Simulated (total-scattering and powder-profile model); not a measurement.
# Reading a structure type from G(r)

The pair distribution function below belongs to a cubic compound of rubidium and chlorine in the ratio 1 : 1. It was computed for X-rays, with data up to Q = 20 Å⁻¹. What is the structure, and how long is the edge of its cell?

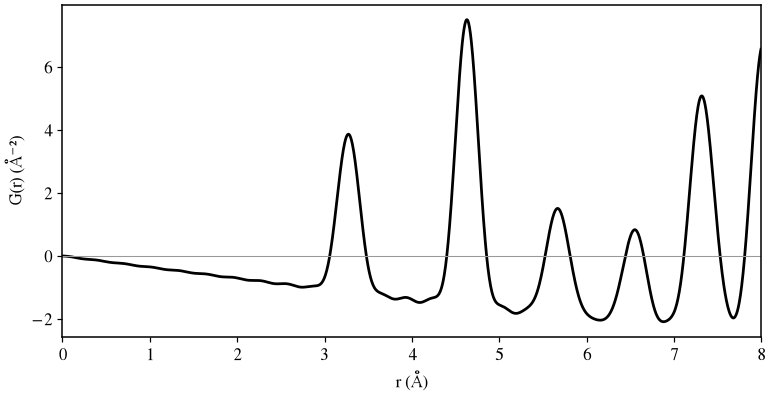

**Solution.** The first three peaks stand at 3.27 Å, 4.63 Å and 5.67 Å, in the ratio 1 : 1.42 : 1.73. For a compound AB the common cubic types give 1 : √2 : √3 (rock salt), 1 : 1.63 : 1.91 (zinc blende) and 1 : 1.15 : 1.63 (caesium chloride), so this is rock salt. The edge is a = 2r₁ = 6.54 Å; the structure of RbCl used for the curve has 6.548 Å.
